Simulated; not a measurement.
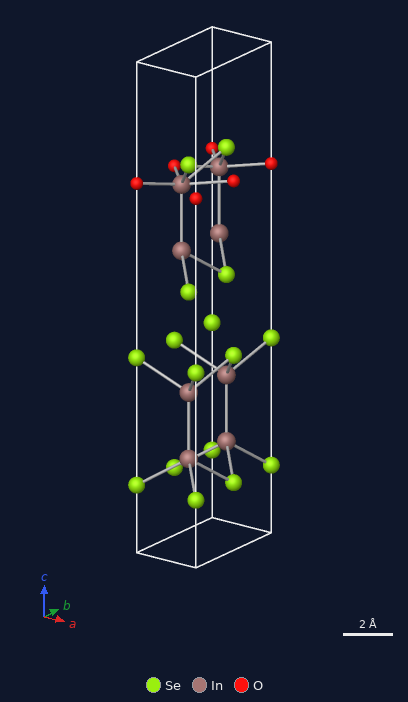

*The input geometry (ball-and-stick view of the 1 × 2 repeat of the cell, with the vacuum cut short, seen slightly off an axis). An atom can appear more than once, as a periodic image.*

In4Se4O: geometry relaxation (part 1 of 3)

- system: In4Se4O (slab, 9 atoms in the cell)
- method: DFT PBE+D3(BJ), scalar-relativistic, plane waves, PAW, spin-polarised

The structure derives from an entry of the Crystallography Open Database. The input holds or restrains some coordinates. Forces given for the steps count only the free coordinates. It belongs to a series of runs on one base structure; here: O put at a hollow Se-Se-Se site.

The program's output
```
Engine: dft, x86_64-unknown-linux-gnu
Pseudopotentials: kind: paw
Pseudopotential: Se, paw, valence charge 16, recommended cutoff 420 eV (normal), Se.paw
Pseudopotential: In, paw, valence charge 13, recommended cutoff 420 eV (normal), In.paw
Pseudopotential: O, paw, valence charge 6, recommended cutoff 420 eV (normal), O.paw
Functional definition: PBE
  parameter kappa = 0.804
  parameter beta = 0.06672455060314922
  exchange = pbe_x(kappa = kappa, mu = beta*pi^2/3)
  correlation = pbe_c(beta = beta)
Crystal: 9 atoms, lattice volume = 460.878 Å³
Basis set: ecut = 420 eV, 9013 PW (Γ), exchange–correlation on 54×54×450 points (8 copies of the dense FFT grid, shifted against one another)
Bands: 75, of which v1, the nominal top of the filled ones, is band 61 counted from 1 (60 counted from 0)
Symmetry: 6 space group operations
k-points: 12 of 81 (time reversal used)
Non-local potential: Se, projectors of the file, l = 0: 2, l = 1: 2, l = 2: 3, l = 3: 1
Non-local potential: In, projectors of the file, l = 0: 2, l = 1: 2, l = 2: 2, l = 3: 2
Non-local potential: O, projectors of the file, l = 0: 2, l = 1: 2, l = 2: 1
PAW form: soft (Blöchl's): semilocal exchange-correlation on the pseudo side does not see the compensation charge
PAW one-centre angular grid: Se, 590 points (default); XC on 64 Gauss nodes
PAW one-centre angular grid: In, 590 points (default); XC on 64 Gauss nodes
PAW one-centre angular grid: O, 110 points (default); XC on 64 Gauss nodes
Starting moments: Σ|m| = 2 μB on 1 of 9 sites
Initial wavefunctions: pseudopotential atomic-orbital guess
Functional: x = pbe(κ = 0.804, μ = 0.2195149727645171), c = pbe(β = 0.06672455060314922)
SCF iter   1: F=—  HF=-44838.798830 eV  |F-HF|=—  |Δ(HF+E_count)|=         —  Δρ=3.99e-2 (↑1.13e-2 ↓3.99e-2)  dr2=2.14e1  dr2_m=1.77e0  M=1.045 μB ∫|m|=1.158 μB  β_m=0.30  ethr=3.10e-3  p=0.000 e·Å  D=3.49e-6 V/Å  ΔV_dip=-0.00 eV  dr2_dipole=5.16e0  V_vac-E_F(+/−)=6.62/6.62 eV  ⟨swp⟩=7.2  Hψ=7750  notcnv=0  defer=13
efield: sawtooth ramp at fractional position 0.9494 (placed from the atoms, in the widest stretch of the axis that holds none; the zero of the levels goes with the place), width 0.0400; the density the first Hamiltonian is built on has a dipole p = 0.000 e·Å; the dipole correction subtracts the counter field D = 3.49e-6 V/Å, which shifts the + side's vacuum level by -0.00 eV against the − side's; the planar-averaged density in the ramp window peaks in size at 1.4e-5 e/Å³
preconditioner: auto → LDOS  [metal: Δε(μ)=0.012 eV  Ē_g=13.792 eV  σ=0.050 eV  W_gap=0.13  n_scr=100 (ndim 8)  ℏωp=15.7 eV  f_vac=0.487  D(μ)=7.12/eV (n_scr^D=16)]
spin=Collinear: LDOS preconditioning applied to the charge; magnetization (m = ρ↑ − ρ↓) channel mixes plain (no charge-response kernel on spin).
SCF iter   2: F=—  HF=-44838.411844 eV  |F-HF|=—  |Δ(HF+E_count)|=   3.87e-1  Δρ=3.08e-2 (↑8.30e-3 ↓3.08e-2)  dr2=1.53e1  dr2_m=8.20e-1  M=1.108 μB ∫|m|=1.202 μB  β_m=0.30  ethr=3.10e-3  p=-0.004 e·Å  D=-1.43e-3 V/Å  ΔV_dip=0.05 eV  dr2_dipole=3.66e0  V_vac-E_F(+/−)=6.55/6.50 eV  ⟨swp⟩=2.0  Hψ=2233  notcnv=0  defer=195  κ⁻¹=1.0e0(r=1)
SCF iter   3: F=—  HF=-44837.514023 eV  |F-HF|=—  |Δ(HF+E_count)|=   8.98e-1  Δρ=1.11e-2 (↑6.57e-3 ↓1.11e-2)  dr2=1.86e0  dr2_m=1.85e-1  M=1.358 μB ∫|m|=1.473 μB  β_m=0.30  ethr=3.10e-3  p=-0.014 e·Å  D=-5.46e-3 V/Å  ΔV_dip=0.18 eV  dr2_dipole=2.67e-1  V_vac-E_F(+/−)=5.97/5.79 eV  ⟨swp⟩=3.0  Hψ=2932  notcnv=0  defer=192  κ⁻¹=9.3e-3(r=2)
SCF iter   4: F=—  HF=-44837.297967 eV  |F-HF|=—  |Δ(HF+E_count)|=   2.16e-1  Δρ=7.62e-3 (↑3.58e-3 ↓7.62e-3)  dr2=5.42e-1  dr2_m=9.29e-2  M=1.400 μB ∫|m|=1.477 μB  β_m=0.30  ethr=1.53e-3  p=-0.015 e·Å  D=-5.77e-3 V/Å  ΔV_dip=0.19 eV  dr2_dipole=6.57e-2  V_vac-E_F(+/−)=5.81/5.62 eV  ⟨swp⟩=2.4  Hψ=3165  notcnv=0  defer=195  κ⁻¹=4.1e-3(r=3)
SCF iter   5: F=—  HF=-44837.290891 eV  |F-HF|=—  |Δ(HF+E_count)|=   7.08e-3  Δρ=5.01e-3 (↑3.13e-3 ↓5.01e-3)  dr2=2.00e-1  dr2_m=4.62e-2  M=1.411 μB ∫|m|=1.473 μB  β_m=0.30  ethr=4.45e-4  p=-0.016 e·Å  D=-6.14e-3 V/Å  ΔV_dip=0.20 eV  dr2_dipole=6.51e-3  V_vac-E_F(+/−)=5.67/5.47 eV  ⟨swp⟩=1.9  Hψ=1833  notcnv=0  defer=195  κ⁻¹=1.1e-3(r=4)
SCF iter   6: F=—  HF=-44837.287034 eV  |F-HF|=—  |Δ(HF+E_count)|=   3.86e-3  Δρ=2.50e-3 (↑2.18e-3 ↓2.50e-3)  dr2=4.81e-2  dr2_m=2.00e-2  M=1.448 μB ∫|m|=1.508 μB  β_m=1.00  ethr=1.64e-4  p=-0.018 e·Å  D=-7.03e-3 V/Å  ΔV_dip=0.23 eV  dr2_dipole=4.13e-3  V_vac-E_F(+/−)=5.53/5.30 eV  ⟨swp⟩=2.4  Hψ=2203  notcnv=0  defer=190  κ⁻¹=9.7e-5(r=5)
SCF iter   7: F=—  HF=-44837.308291 eV  |F-HF|=—  |Δ(HF+E_count)|=   2.13e-2  Δρ=2.13e-3 (↑9.25e-4 ↓2.13e-3)  dr2=6.59e-2  dr2_m=2.37e-3  M=1.473 μB ∫|m|=1.542 μB  β_m=0.30  ethr=3.94e-5  p=-0.019 e·Å  D=-7.56e-3 V/Å  ΔV_dip=0.25 eV  dr2_dipole=1.35e-3  V_vac-E_F(+/−)=5.63/5.38 eV  ⟨swp⟩=2.1  Hψ=2569  notcnv=0  defer=190  κ⁻¹=2.4e-5(r=6)
SCF iter   8: F=—  HF=-44837.302748 eV  |F-HF|=—  |Δ(HF+E_count)|=   5.54e-3  Δρ=1.24e-3 (↑6.75e-4 ↓1.24e-3)  dr2=2.24e-2  dr2_m=8.67e-4  M=1.488 μB ∫|m|=1.555 μB  β_m=1.00  ethr=3.94e-5  p=-0.021 e·Å  D=-8.36e-3 V/Å  ΔV_dip=0.27 eV  dr2_dipole=1.46e-6  V_vac-E_F(+/−)=5.59/5.32 eV  ⟨swp⟩=1.5  Hψ=1769  notcnv=0  defer=190  κ⁻¹=2.1e-5(r=7)
SCF iter   9: F=—  HF=-44837.299720 eV  |F-HF|=—  |Δ(HF+E_count)|=   3.03e-3  Δρ=5.58e-4 (↑5.58e-4 ↓3.72e-4)  dr2=2.30e-3  dr2_m=3.58e-4  M=1.528 μB ∫|m|=1.595 μB  β_m=1.00  ethr=1.84e-5  p=-0.023 e·Å  D=-9.22e-3 V/Å  ΔV_dip=0.30 eV  dr2_dipole=1.13e-6  V_vac-E_F(+/−)=5.58/5.28 eV  ⟨swp⟩=2.0  Hψ=2353  notcnv=0  defer=190  κ⁻¹=1.2e-5(r=8)
SCF iter  10: F=—  HF=-44837.300432 eV  |F-HF|=—  |Δ(HF+E_count)|=   7.12e-4  Δρ=2.86e-4 (↑2.86e-4 ↓1.36e-4)  dr2=8.55e-4  dr2_m=7.64e-5  M=1.547 μB ∫|m|=1.615 μB  β_m=1.00  ethr=1.89e-6  p=-0.022 e·Å  D=-8.80e-3 V/Å  ΔV_dip=0.29 eV  dr2_dipole=1.19e-5  V_vac-E_F(+/−)=5.57/5.29 eV  ⟨swp⟩=2.0  Hψ=2735  notcnv=0  defer=190  κ⁻¹=1.7e-6(r=8)
SCF iter  11: F=—  HF=-44837.300436 eV  |F-HF|=—  |Δ(HF+E_count)|=   4.00e-6  Δρ=2.43e-4 (↑1.25e-4 ↓2.43e-4)  dr2=5.52e-4  dr2_m=7.73e-5  M=1.561 μB ∫|m|=1.630 μB  β_m=1.00  ethr=7.01e-7  p=-0.023 e·Å  D=-8.93e-3 V/Å  ΔV_dip=0.29 eV  dr2_dipole=5.62e-6  V_vac-E_F(+/−)=5.56/5.27 eV  ⟨swp⟩=2.0  Hψ=2382  notcnv=0  defer=190  κ⁻¹=1.3e-5(r=8)
SCF iter  12: F=—  HF=-44837.300394 eV  |F-HF|=—  |Δ(HF+E_count)|=   4.27e-5  Δρ=6.03e-5 (↑6.03e-5 ↓3.71e-5)  dr2=4.94e-5  dr2_m=3.16e-6  M=1.565 μB ∫|m|=1.634 μB  β_m=1.00  ethr=4.52e-7  p=-0.023 e·Å  D=-8.85e-3 V/Å  ΔV_dip=0.29 eV  dr2_dipole=5.13e-6  V_vac-E_F(+/−)=5.57/5.28 eV  ⟨swp⟩=2.0  Hψ=2375  notcnv=0  defer=190  κ⁻¹=2.0e-5(r=8)
SCF iter  13: F=—  HF=-44837.300381 eV  |F-HF|=—  |Δ(HF+E_count)|=   1.27e-5  Δρ=2.68e-5 (↑2.29e-5 ↓2.68e-5)  dr2=2.04e-5  dr2_m=7.01e-7  M=1.565 μB ∫|m|=1.634 μB  β_m=1.20  ethr=1.84e-8  p=-0.022 e·Å  D=-8.83e-3 V/Å  ΔV_dip=0.29 eV  dr2_dipole=1.05e-7  V_vac-E_F(+/−)=5.56/5.28 eV  ⟨swp⟩=21.3  Hψ=19164  notcnv=0
Mixer restart at iter 13: flushing history
spin-set hold released at iteration 13 (site moments contracting): the magnetisation degrees of freedom join the quasi-Newton model from the next iteration; the mixer history was flushed
SCF iter  14: F=—  HF=-44837.300376 eV  |F-HF|=—  |Δ(HF+E_count)|=   5.10e-6  Δρ=2.62e-5 (↑2.20e-5 ↓2.62e-5)  dr2=2.28e-5  dr2_m=1.01e-6  M=1.563 μB ∫|m|=1.632 μB  β_m=0.65  ethr=1.67e-8  p=-0.023 e·Å  D=-8.84e-3 V/Å  ΔV_dip=0.29 eV  dr2_dipole=7.86e-7  V_vac-E_F(+/−)=5.56/5.28 eV  ⟨swp⟩=12.7  Hψ=15626  notcnv=0
density mixer auto → msr1: a metal under ldos (density of states about μ 0.45 of a free-electron gas's, 100 screened modes)
SCF iter  15: F=—  HF=-44837.300378 eV  |F-HF|=—  |Δ(HF+E_count)|=   2.24e-6  Δρ=3.41e-5 (↑2.93e-5 ↓3.41e-5)  dr2=2.81e-5  dr2_m=3.20e-6  M=1.557 μB ∫|m|=1.626 μB  β_m=0.82  ethr=1.67e-8  p=-0.023 e·Å  D=-8.86e-3 V/Å  ΔV_dip=0.29 eV  dr2_dipole=3.42e-6  V_vac-E_F(+/−)=5.56/5.27 eV  ⟨swp⟩=2.0  Hψ=2617  notcnv=0
SCF iter  16: F=—  HF=-44837.300383 eV  |F-HF|=—  |Δ(HF+E_count)|=   4.82e-6  Δρ=2.68e-5 (↑2.19e-5 ↓2.68e-5)  dr2=2.00e-5  dr2_m=1.42e-6  M=1.552 μB ∫|m|=1.620 μB  β_m=0.81  ethr=1.67e-8  p=-0.023 e·Å  D=-8.84e-3 V/Å  ΔV_dip=0.29 eV  dr2_dipole=1.31e-6  V_vac-E_F(+/−)=5.56/5.27 eV  ⟨swp⟩=12.3  Hψ=13955  notcnv=0
SCF iter  17: F=-44837.300374 eV  HF=-44837.300383 eV  |F-HF|=9.00e-6  |Δ(HF+E_count)|=   3.03e-7  Δρ=1.55e-5 (↑9.50e-6 ↓1.55e-5)  dr2=9.18e-6  dr2_m=1.76e-7  M=1.545 μB ∫|m|=1.613 μB  ethr=1.64e-8  p=-0.023 e·Å  D=-8.94e-3 V/Å  ΔV_dip=0.29 eV  dr2_dipole=1.02e-6  V_vac-E_F(+/−)=5.56/5.27 eV  ⟨swp⟩=13.5  Hψ=16781  notcnv=0
SCF 1 converged in 17 iterations: F = -44837.300374 eV  dr2 = 9.18e-6
  greatest PAW one-centre occupation: 1.000 electrons in one spin orbital (limit 2), on the Se atom at site 7 (counted from 0), in its partial waves of l = 2
relax step   1: F+E_penalty+E_count = -44837.30037426 eV  Δ(F+E_penalty+E_count) = +0.000e0 eV  max|allowed force component| = 1.361e0 eV/Å  Δτ_max = 0.0000 Å  (17 SCF iters, dr2 threshold 2.25e-5 eV, accepted)
Initial density: handed on by an earlier stage of this run
Starting moments: Σ|m| = 2 μB on 1 of 9 sites; this step starts from the density that it was given
Initial wavefunctions: those handed on with the density
iter 1 solved again at ethr=2.40e-4 eV; its pass at ethr=3.10e-3 eV (dr2=2.93e-1 eV) is discarded
SCF iter   1: F=—  HF=-44837.530904 eV  |F-HF|=—  |Δ(HF+E_count)|=         —  Δρ=4.10e-3 (↑4.10e-3 ↓3.61e-3)  dr2=2.92e-1  dr2_m=4.16e-2  M=1.658 μB ∫|m|=1.758 μB  β_m=1.20  ethr=2.40e-4  p=-0.023 e·Å  D=-8.94e-3 V/Å  ΔV_dip=0.29 eV  dr2_dipole=9.00e-2  V_vac-E_F(+/−)=5.67/5.38 eV  ⟨swp⟩=1.0  Hψ=6203  notcnv=0  defer=153
efield: sawtooth ramp at fractional position 0.9494 (handed on by an earlier solve), width 0.0400; the density the first Hamiltonian is built on has a dipole p = -0.023 e·Å; the dipole correction subtracts the counter field D = -8.94e-3 V/Å, which shifts the + side's vacuum level by +0.29 eV against the − side's; the planar-averaged density in the ramp window peaks in size at 4.7e-6 e/Å³
preconditioner: auto → LDOS  [metal: Δε(μ)=0.052 eV  Ē_g=13.806 eV  σ=0.050 eV  W_gap=0.49  n_scr=100 (ndim 8)  ℏωp=15.7 eV  f_vac=0.489  D(μ)=4.00/eV (n_scr^D=12)]
spin=Collinear: LDOS preconditioning applied to the charge; magnetization (m = ρ↑ − ρ↓) channel mixes plain (no charge-response kernel on spin).
SCF iter   2: F=—  HF=-44837.573597 eV  |F-HF|=—  |Δ(HF+E_count)|=   4.27e-2  Δρ=1.82e-3 (↑1.82e-3 ↓1.53e-3)  dr2=1.15e-1  dr2_m=1.33e-3  M=1.761 μB ∫|m|=1.872 μB  β_m=1.20  ethr=2.39e-4  p=-0.032 e·Å  D=-1.27e-2 V/Å  ΔV_dip=0.41 eV  dr2_dipole=2.34e-2  V_vac-E_F(+/−)=5.68/5.27 eV  ⟨swp⟩=2.0  Hψ=2075  notcnv=0  defer=153  κ⁻¹=1.0e0(r=1)
preconditioner: auto → Resta (q_TF=auto, 2.186 Å⁻¹)  ε∞=2.3  [insulator: Δε(μ)=0.078 eV  Ē_g=13.813 eV  σ=0.050 eV  W_gap=0.68  n_scr=100 (ndim 8)  ℏωp=15.7 eV  f_vac=0.489  D(μ)=2.88/eV (n_scr^D=10)  ε∞_Penn≈2.3  vacuum switching on, ρ_ref=1.4e-2 e/Å³]
spin=Collinear: Resta preconditioning applied to the charge; magnetization (m = ρ↑ − ρ↓) channel mixes plain (no charge-response kernel on spin).
density mixer auto → broyden: gapped, with many states about μ (density of states about μ 0.46 of a free-electron gas's, 100 screened modes)
SCF iter   3: F=—  HF=-44837.574382 eV  |F-HF|=—  |Δ(HF+E_count)|=   7.85e-4  Δρ=1.93e-3 (↑8.56e-4 ↓1.93e-3)  dr2=1.25e-1  dr2_m=4.10e-3  M=1.979 μB ∫|m|=2.087 μB  β_m=1.20  ethr=9.45e-5  p=-0.052 e·Å  D=-2.03e-2 V/Å  ΔV_dip=0.66 eV  dr2_dipole=4.28e-2  V_vac-E_F(+/−)=5.75/5.08 eV  ⟨swp⟩=2.0  Hψ=2252  notcnv=0  defer=154  κ⁻¹=7.8e-2(r=2)
SCF iter   4: F=—  HF=-44837.568160 eV  |F-HF|=—  |Δ(HF+E_count)|=   6.22e-3  Δρ=7.73e-4 (↑6.92e-4 ↓7.73e-4)  dr2=6.17e-3  dr2_m=2.55e-4  M=1.915 μB ∫|m|=2.026 μB  β_m=1.20  ethr=9.45e-5  p=-0.036 e·Å  D=-1.41e-2 V/Å  ΔV_dip=0.46 eV  dr2_dipole=3.09e-4  V_vac-E_F(+/−)=5.70/5.24 eV  ⟨swp⟩=1.1  Hψ=2054  notcnv=0  defer=162  κ⁻¹=4.0e-3(r=3)
SCF iter   5: F=—  HF=-44837.567613 eV  |F-HF|=—  |Δ(HF+E_count)|=   5.47e-4  Δρ=4.19e-4 (↑3.90e-4 ↓4.19e-4)  dr2=2.85e-3  dr2_m=2.43e-5  M=1.903 μB ∫|m|=2.020 μB  β_m=1.20  ethr=5.06e-6  p=-0.035 e·Å  D=-1.37e-2 V/Å  ΔV_dip=0.45 eV  dr2_dipole=1.74e-4  V_vac-E_F(+/−)=5.70/5.25 eV  ⟨swp⟩=1.9  Hψ=2206  notcnv=0  defer=162  κ⁻¹=2.4e-3(r=4)
SCF iter   6: F=—  HF=-44837.567536 eV  |F-HF|=—  |Δ(HF+E_count)|=   7.70e-5  Δρ=2.06e-4 (↑1.76e-4 ↓2.06e-4)  dr2=1.28e-3  dr2_m=3.49e-5  M=1.904 μB ∫|m|=2.021 μB  β_m=1.20  ethr=2.34e-6  p=-0.034 e·Å  D=-1.33e-2 V/Å  ΔV_dip=0.43 eV  dr2_dipole=5.13e-4  V_vac-E_F(+/−)=5.71/5.28 eV  ⟨swp⟩=2.0  Hψ=1752  notcnv=0  defer=162  κ⁻¹=5.6e-4(r=5)
SCF iter   7: F=—  HF=-44837.567637 eV  |F-HF|=—  |Δ(HF+E_count)|=   1.01e-4  Δρ=7.61e-5 (↑6.49e-5 ↓7.61e-5)  dr2=1.54e-4  dr2_m=5.77e-6  M=1.915 μB ∫|m|=2.030 μB  β_m=1.20  ethr=1.05e-6  p=-0.037 e·Å  D=-1.44e-2 V/Å  ΔV_dip=0.47 eV  dr2_dipole=6.09e-5  V_vac-E_F(+/−)=5.72/5.25 eV  ⟨swp⟩=2.0  Hψ=1827  notcnv=0  defer=162  κ⁻¹=8.8e-5(r=6)
SCF iter   8: F=-44837.567674 eV  HF=-44837.567660 eV  |F-HF|=1.46e-5  |Δ(HF+E_count)|=   2.28e-5  Δρ=3.65e-5 (↑3.59e-5 ↓3.65e-5)  dr2=1.52e-5  dr2_m=1.00e-7  M=1.913 μB ∫|m|=2.028 μB  ethr=8.20e-8  p=-0.036 e·Å  D=-1.41e-2 V/Å  ΔV_dip=0.46 eV  dr2_dipole=3.04e-7  V_vac-E_F(+/−)=5.72/5.26 eV  ⟨swp⟩=18.8  Hψ=15809  notcnv=0
SCF 2 converged in 8 iterations: F = -44837.567674 eV  dr2 = 1.52e-5
[... from here on the iterations of each SCF are left out, up to the last one ...]
relax step   2: F+E_penalty+E_count = -44837.56767435 eV  Δ(F+E_penalty+E_count) = -2.673e-1 eV  max|allowed force component| = 6.709e-1 eV/Å  Δτ_max = 0.1930 Å  (8 SCF iters, dr2 threshold 1.00e-4 eV, accepted)
[... from here on the SCF iterations and repeated set-up lines of each step are left out, up to the last step ...]
SCF 3 converged in 11 iterations: F = -44837.804341 eV  dr2 = 9.59e-7
relax step   3: F+E_penalty+E_count = -44837.80434126 eV  Δ(F+E_penalty+E_count) = -2.367e-1 eV  max|allowed force component| = 8.103e-1 eV/Å  Δτ_max = 0.1941 Å  (11 SCF iters, dr2 threshold 2.81e-5 eV, accepted)
SCF 4 converged in 10 iterations: F = -44838.016986 eV  dr2 = 4.60e-5
relax step   4: F+E_penalty+E_count = -44838.01698596 eV  Δ(F+E_penalty+E_count) = -2.126e-1 eV  max|allowed force component| = 7.493e-1 eV/Å  Δτ_max = 0.1952 Å  (10 SCF iters, dr2 threshold 1.00e-4 eV, accepted)
SCF 5 converged in 13 iterations: F = -44838.253226 eV  dr2 = 4.60e-7
relax step   5: F+E_penalty+E_count = -44838.25322610 eV  Δ(F+E_penalty+E_count) = -2.362e-1 eV  max|allowed force component| = 8.341e-1 eV/Å  Δτ_max = 0.1950 Å  (13 SCF iters, dr2 threshold 1.00e-4 eV, accepted)
SCF 6 converged in 14 iterations: F = -44838.529831 eV  dr2 = 1.52e-6
relax step   6: F+E_penalty+E_count = -44838.52983090 eV  Δ(F+E_penalty+E_count) = -2.766e-1 eV  max|allowed force component| = 1.008e0 eV/Å  Δτ_max = 0.1950 Å  (14 SCF iters, dr2 threshold 1.00e-4 eV, accepted)
SCF 7 converged in 10 iterations: F = -44838.860951 eV  dr2 = 2.80e-8
relax step   7: F+E_penalty+E_count = -44838.86095075 eV  Δ(F+E_penalty+E_count) = -3.311e-1 eV  max|allowed force component| = 9.447e-1 eV/Å  Δτ_max = 0.1951 Å  (10 SCF iters, dr2 threshold 1.00e-4 eV, accepted)
SCF 8 converged in 12 iterations: F = -44839.138791 eV  dr2 = 4.15e-8
relax step   8: F+E_penalty+E_count = -44839.13879118 eV  Δ(F+E_penalty+E_count) = -2.778e-1 eV  max|allowed force component| = 5.814e-1 eV/Å  Δτ_max = 0.1951 Å  (12 SCF iters, dr2 threshold 1.00e-4 eV, accepted)
SCF 9 converged in 12 iterations: F = -44839.229829 eV  dr2 = 3.23e-8
relax step   9: F+E_penalty+E_count = -44839.22982943 eV  Δ(F+E_penalty+E_count) = -9.104e-2 eV  max|allowed force component| = 1.711e-1 eV/Å  Δτ_max = 0.1948 Å  (12 SCF iters, dr2 threshold 1.00e-4 eV, accepted)
SCF 10 converged in 13 iterations: F = -44839.207325 eV  dr2 = 1.51e-9
relax step  10: F+E_penalty+E_count = -44839.20732453 eV  Δ(F+E_penalty+E_count) = +2.250e-2 eV  max|allowed force component| = 5.382e-1 eV/Å  Δτ_max = 0.1673 Å  (13 SCF iters, dr2 threshold 2.54e-6 eV, rejected (line search))
SCF 11 converged in 15 iterations: F = -44839.238753 eV  dr2 = 4.04e-11
relax step  11: F+E_penalty+E_count = -44839.23875313 eV  Δ(F+E_penalty+E_count) = -8.924e-3 eV  max|allowed force component| = 8.745e-2 eV/Å  Δτ_max = 0.0836 Å  (15 SCF iters, accepted)
SCF 12 converged in 15 iterations: F = -44839.245313 eV  dr2 = 1.92e-11
relax step  12: F+E_penalty+E_count = -44839.24531333 eV  Δ(F+E_penalty+E_count) = -6.560e-3 eV  max|allowed force component| = 1.939e-2 eV/Å  Δτ_max = 0.0973 Å  (15 SCF iters, accepted)
```

Run time: the PBE+D3(BJ) relaxation behind this (9 atoms in its input) took 9.4 min on 2 threads of Intel Xeon 6975P-C (Granite Rapids), with a peak memory of 1.2 GiB. Command: `dft run input.yaml --threads 2 --pin off --max-ram 5120MiB --backend cpu --events-out ev --progress --plain --runs-dir out`. The host was shared, and the program was a development build.
